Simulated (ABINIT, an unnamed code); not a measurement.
# Quasiparticle gap of B2O3 (Cmc2_1) in ABINIT, part 3 of 3

How does a plane-wave GW calculation on B2O3 (Cmc2_1) run from the first input to the gap?

ABINIT 10.8.3; LDA and many-body steps on it, plane waves. Known limits of the many-body steps: not at the basis limit; coarse k mesh.

So far. Step 3 (Bands along the symmetry lines): The gap is 8.453 eV, +0.019 eV from the run before at this level. Step 4 (Empty states on the mesh, 3×3×2 mesh, 66 bands): On this mesh the gap is 8.480 eV. The earlier step found 8.434 eV, so this mesh misses an edge.

### 5. Screening, 3×3×2 mesh, 60 bands, screening to 98 eV

The RPA dielectric matrix is built and inverted for each q.

This step: RPA screening on LDA, plane waves, norm-conserving pseudopotentials.

Input file run.abi:

```
acell 3*1.0 Angstrom
rprim 
  3.908652957500 -2.309224812200 0.000000000000
  3.908652957500 2.309224812200 0.000000000000
  0.000000000000 0.000000000000 4.133428500000
ntypat 2
znucl 5 8
natom 10
typat 1 1 1 1 2 2 2 2 2 2
xred 
  0.324448730000 0.005559930000 0.432205470000
  0.675551270000 0.994440070000 0.932205470000
  0.005559930000 0.324448730000 0.932205470000
  0.994440070000 0.675551270000 0.432205470000
  0.245118930000 0.754881070000 0.499814370000
  0.754881070000 0.245118930000 0.999814370000
  0.660523020000 0.921122190000 0.581586350000
  0.339476980000 0.078877810000 0.081586350000
  0.921122190000 0.660523020000 0.081586350000
  0.078877810000 0.339476980000 0.581586350000
pp_dirpath "pseudos"
pseudos "B.upf, O.upf"
ecut 36
ngkpt 3 3 2
nshiftk 1
shiftk 0 0 0
kptopt 1
chksymbreak 0
istwfk *1
occopt 1
irdwfk 1
optdriver 3
nband 60
ecuteps 3.6
inclvkb 2
awtr 1
symchi 1
indata_prefix "in"
outdata_prefix "out"
tmpdata_prefix "tmp"
```

On the command line:

```
OMP_NUM_THREADS=1 mpirun -n 4 abinit run.abi > log
```

Numbers of over 12 decimals in the logs are rounded to 6 here.

The program printed:

```text
.Version 10.8.3 of ABINIT. v10.8.2 released Aug 2026.

 Symmetries : space group Cm c 2_1 (# 36); Bravais oC (1-face-center ortho.)
[... echo of the input left out ...]
== DATASET  1 ==================================================================
-   mpi_nproc: 4, omp_nthreads: 1 (-1 if OMP is not activated)

--- !DatasetInfo
iteration_state: {dtset: 1, }
dimensions: {natom: 10, nkpt: 8, mband: 60, nsppol: 1, nspinor: 1, nspden: 1, mpw: 5220, }
cutoff_energies: {ecut:  36.0, pawecutdg:  -1.0, }
electrons: {nelect:   4.80000000E+01, charge:   0.00000000E+00, occopt:   1.00000000E+00, tsmear:   1.00000000E-02, }

 SCREENING: Calculation of the susceptibility and dielectric matrices

 Based on a program developped by R.W. Godby, V. Olevano, G. Onida, and L. Reining.
 Incorporated in ABINIT by V. Olevano, G.-M. Rignanese, and M. Torrent.
.Using double precision arithmetic ; gwpc =  8

[... cell and pseudopotentials left out ...]
--------------------------------------------------------------------------------

 ==== K-mesh for the wavefunctions ====
 Number of points in the irreducible wedge :     8
[... list of points left out ...]
 Together with  4 symmetry operations and time-reversal symmetry
 yields    18 points in the full Brillouin Zone.

 ==== Q-mesh for the screening function ====
 Number of points in the irreducible wedge :     8
[... list of points left out ...]
 Together with  4 symmetry operations and time-reversal symmetry
 yields    18 points in the full Brillouin Zone.

 setmesh: FFT mesh size selected  =    36x   36x   30
          total number of points  =        38880

 vcoul_init : cutoff-mode = AUXILIARY_FUNCTION
 q-points for optical limit:   1
     1)      0.000010    0.000020    0.000030

- screening: taking advantage of time-reversal symmetry
- Maximum band index for partially occupied states nbvw = 24
- Remaining bands to be divided among processors   nbcw = 36
- Number of bands treated by each node ~9

 Number of electrons calculated from density =   48.0000; Expected =   48.0000
 average of density, n =  0.095326
 r_s =    1.3580
 omega_plasma =   29.7825 [eV]

 calculating chi0 at frequencies [eV] :
  1    0.000000E+00    0.000000E+00
  2    0.000000E+00    2.978249E+01

--------------------------------------------------------------------------------
  q-point number  1        q = ( 0.000000, 0.000000, 0.000000) [r.l.u.]
--------------------------------------------------------------------------------
[... chi0 elements left out ...]
 For q-point:  0.000010 0.000020 0.000030
  dielectric constant =   2.9091
  dielectric constant without local fields =   3.0176

  Average fulfillment of the sum rule on Im[epsilon] for q-point    1 :     30.15  [%]
[... wings left out ...]
  q-point number  2        q = ( 0.333333, 0.000000, 0.000000) [r.l.u.]
--------------------------------------------------------------------------------
[... chi0 elements left out ...]
  Average fulfillment of the sum rule on Im[epsilon] for q-point    2 :     43.89  [%]

 [... 6 further q-points ...]
```

Numbers from this step:

```
ε∞ with local fields, on this mesh, along the program's q direction : 2.909
the same without local fields                                       : 3.018
plasma frequency                                                    : 29.78 eV
plane waves in the screening matrix                                 : 163
```

Local fields lower ε∞ by 4 %. On a Γ-centred mesh this coarse the value itself is usually too large, while a short band sum pulls it down.

### 6. Self-energy, 3×3×2 mesh, 60 bands, screening to 98 eV

The self-energy is evaluated for the states that the input lists, and the levels follow from it, in one-shot runs by the linearised quasiparticle equation.

This step: G0W0 on LDA, plane waves, norm-conserving pseudopotentials.

run.abi: that of step 5 with these lines changed.

```diff
@@ -31,8 +31,17 @@
 irdwfk 1
-optdriver 3
+optdriver 4
 nband 60
+gwcalctyp 0
+ecutsigx 36
+symsigma 1
+nkptgw 2
+kptgw 
+  0.0000000000 0.0000000000 0.5000000000
+  0.0000000000 0.0000000000 0.0000000000
+bdgw 
+  23 26
+  23 26
 ecuteps 3.6
-inclvkb 2
-awtr 1
-symchi 1
+irdscr 1
+ppmodel 1
 indata_prefix "in"
```

The program printed:

```text
.Version 10.8.3 of ABINIT. v10.8.2 released Aug 2026.

 Symmetries : space group Cm c 2_1 (# 36); Bravais oC (1-face-center ortho.)
[... echo of the input left out ...]
== DATASET  1 ==================================================================
-   mpi_nproc: 4, omp_nthreads: 1 (-1 if OMP is not activated)

--- !DatasetInfo
iteration_state: {dtset: 1, }
dimensions: {natom: 10, nkpt: 8, mband: 60, nsppol: 1, nspinor: 1, nspden: 1, mpw: 5220, }
cutoff_energies: {ecut:  36.0, pawecutdg:  -1.0, }
electrons: {nelect:   4.80000000E+01, charge:   0.00000000E+00, occopt:   1.00000000E+00, tsmear:   1.00000000E-02, }

 SIGMA: Calculation of the GW corrections

 Based on a program developped by R.W. Godby, V. Olevano, G. Onida, and L. Reining.
 Incorporated in ABINIT by V. Olevano, G.-M. Rignanese, and M. Torrent.
.Using double precision arithmetic ; gwpc =  8

[... cell and pseudopotentials left out ...]
--------------------------------------------------------------------------------

 ==== K-mesh for the wavefunctions ====
 Number of points in the irreducible wedge :     8
[... list of points left out ...]
 Together with  4 symmetry operations and time-reversal symmetry
 yields    18 points in the full Brillouin Zone.

 ==== Q-mesh for screening function ====
 Number of points in the irreducible wedge :     8
[... list of points left out ...]
 Together with  4 symmetry operations and time-reversal symmetry
 yields    18 points in the full Brillouin Zone.

 vcoul_init : cutoff-mode = AUXILIARY_FUNCTION
 q-points for optical limit:   1
     1)      0.000010    0.000020    0.000030
 setmesh: FFT mesh size selected  =    54x   54x   48
          total number of points  =       139968

 Number of electrons calculated from density =   48.0000; Expected =   48.0000
 average of density, n =  0.095326
 r_s =    1.3580
 omega_plasma =   29.7825 [eV]

 === KS Band Gaps ===
  >>>> For spin  1
   Minimum direct gap =   8.7260 [eV], located at k-point      :   0.0000  0.0000  0.0000
   Fundamental gap    =   8.4803 [eV], Top of valence bands at :   0.0000  0.0000  0.5000
                                       Bottom of conduction at :   0.0000  0.0000  0.0000
 SIGMA fundamental parameters:
 PLASMON POLE MODEL  1
 number of plane-waves for SigmaX                 5217
 number of plane-waves for SigmaC and W            163
 number of plane-waves for wavefunctions          5217
 number of bands                                    60
 number of independent spin polarizations            1
 number of spinorial components                      1
 number of k-points in IBZ                           8
 number of q-points in IBZ                           8
 number of symmetry operations                       4
 number of k-points in BZ                           18
 number of q-points in BZ                           18
 number of frequencies for dSigma/dE                 9
 frequency step for dSigma/dE [eV]                0.25
 number of omega for Sigma on real axis              0
 max omega for Sigma on real axis  [eV]           0.00
 zcut for avoiding poles [eV]                     0.10

 EPSILON^-1 parameters (SCR file):
 dimension of the eps^-1 matrix on file            163
 dimension of the eps^-1 matrix used               163
 number of plane-waves for wavefunctions          5217
 number of bands                                    60
 number of q-points in IBZ                           8
 number of frequencies                               2
 number of real frequencies                          1
 number of imag frequencies                          1

 matrix elements of self-energy operator (all in [eV])

 Perturbative Calculation

--- !SelfEnergy_ee
iteration_state: {dtset: 1, }
kpoint     : [   0.000,    0.000,    0.500, ]
spin       : 1
KS_gap     :    8.902
QP_gap     :   12.428
Delta_QP_KS:    3.526
data: !SigmaeeData |
     Band     E0 <VxcDFT>   SigX SigC(E0)      Z dSigC/dE  Sig(E)    E-E0       E
       23   2.829 -20.333 -26.297   4.911   0.826  -0.211 -21.203  -0.870   1.959
       24   2.829 -20.333 -26.297   4.911   0.826  -0.211 -21.203  -0.870   1.959
       25  11.732 -14.103  -7.502  -3.524   0.863  -0.159 -11.448   2.656  14.387
       26  11.732 -14.103  -7.502  -3.524   0.863  -0.159 -11.448   2.656  14.387

--- !SelfEnergy_ee
iteration_state: {dtset: 1, }
kpoint     : [   0.000,    0.000,    0.000, ]
spin       : 1
KS_gap     :    8.726
QP_gap     :   11.665
Delta_QP_KS:    2.939
data: !SigmaeeData |
     Band     E0 <VxcDFT>   SigX SigC(E0)      Z dSigC/dE  Sig(E)    E-E0       E
       23   2.556 -19.749 -25.747   4.864   0.827  -0.209 -20.687  -0.938   1.618
       24   2.584 -20.087 -25.786   4.665   0.827  -0.209 -20.943  -0.856   1.728
       25  11.310 -12.945  -7.364  -3.192   0.872  -0.147 -10.862   2.083  13.393
       26  11.836 -13.185  -6.755  -3.219   0.868  -0.152 -10.398   2.787  14.623

== END DATASET(S) ==============================================================
================================================================================

 -outvars: echo values of variables after computation  --------
           etotal      0.0000000000E+00
            nband          60
             nkpt           8
          spgroup          36
 [... the other variables as echoed above ...]

 Calculation completed.
```

This step gave:

| Item | Value |
| --- | --- |
| G0W0 gap on the points computed | 11.43 eV |
| starting gap on the mesh | 8.480 eV |
| k of the valence top | 0, 0, 0.5 |
| k of the conduction bottom | 0, 0, 0 |
| Z at the valence top | 0.826 |
| Z at the conduction bottom | 0.872 |
| least direct G0W0 gap on the computed points | 11.67 eV |

The gap on the mesh goes from 8.48 eV to 11.43 eV, a correction of +2.95 eV. The start differs from the 8.43 eV found before because the two sample other k points.

Limits: finite bands, cutoff and mesh; coarse k mesh. v1 is the top filled band, c1 the lowest empty one. The levels before and after the correction (eV, zero at the valence-band top of each column):

```tsv
	conduction bottom	valence top
Kohn-Sham	8.48	0.00
G0W0	11.43	0.00
```

```tsv
	level	energy (eV)
Kohn-Sham	(0 0 0.5) v2-v1	0.000
Kohn-Sham	(0 0 0.5) c1-c2	8.902
Kohn-Sham	Γ v2	-0.273
Kohn-Sham	Γ v1	-0.245
Kohn-Sham	Γ c1	8.480
Kohn-Sham	Γ c2	9.007
G0W0	(0 0 0.5) v2-v1	0.000
G0W0	(0 0 0.5) c1-c2	12.428
G0W0	Γ v2	-0.341
G0W0	Γ v1	-0.231
G0W0	Γ c1	11.434
G0W0	Γ c2	12.664
```

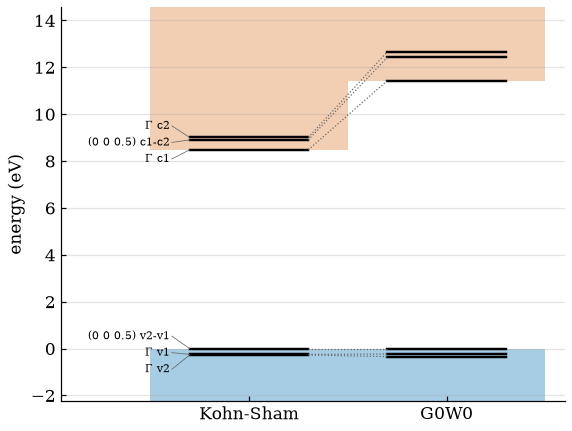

Levels before and after the correction. Shaded: valence and conduction bands.

### 8. Results

```json
{"LDA gap": "8.43 eV, indirect", "G0W0 gap on the mesh": "11.43 eV", "G0W0 gap over the zone (rigid shift)": "11.39 eV", "GW settings": "3×3×2 mesh, 60 bands, screening to 98 eV, Godby-Needs plasmon pole", "known limits": "not at the basis limit; coarse k mesh"}
```

What this shows: G0W0 moves the gap on the mesh from 8.48 eV to 11.43 eV (+2.95 eV), with Z of 0.83 and 0.87 at the edges. The mesh misses the band edges by 0.05 eV in all; a rigid shift gives 11.39 eV for the zone. Local fields lower the RPA ε∞ on this mesh from 3.02 to 2.91; a Γ-centred mesh this coarse tends to raise both, most where the direct gap is narrow, while a short band sum lowers them. Only 2 of the mesh's irreducible points were corrected, so a valley elsewhere could overtake. The dearest step here is «ground state». Bands and cutoff are finite, so the gap is not at the basis limit. The miss can reach some tenths of an eV and take either sign; the mesh is an error of its own. In the G0W0 run levels were corrected at 2 k points alone, so a gap called «on the mesh» is the least over those, and an edge elsewhere would be missed. The 3×3×2 mesh is coarse for this cell, which bears on the long-range parts of exchange and screening.

[Paths, hosts, dates, memory and timing lines, banners, echoed tables and standing remarks are left out of the program output.]

[Logs are printed without paths, hosts, clocks, repeated set-up lines and the standing remarks that a program may print on its own settings, such as how far it seeks lower states.]

[Runs of the session that timed out or met a known fault of the program may be left out.]

[Hosts, paths, dates, database ids (printed as entryN), source tags and the programs' standing remarks are cut or masked in the printed files.]

[G0W0 gaps are taken among the corrected bands and points alone; a level outside them can change the order at an edge.]

[Where the unnamed code stands beside ABINIT at settings called matched, ABINIT's density can come from a denser mesh and the files from another edition; pairs whose starting gaps differed by over 0.03 eV were left out, so agreement reads better than it is.]
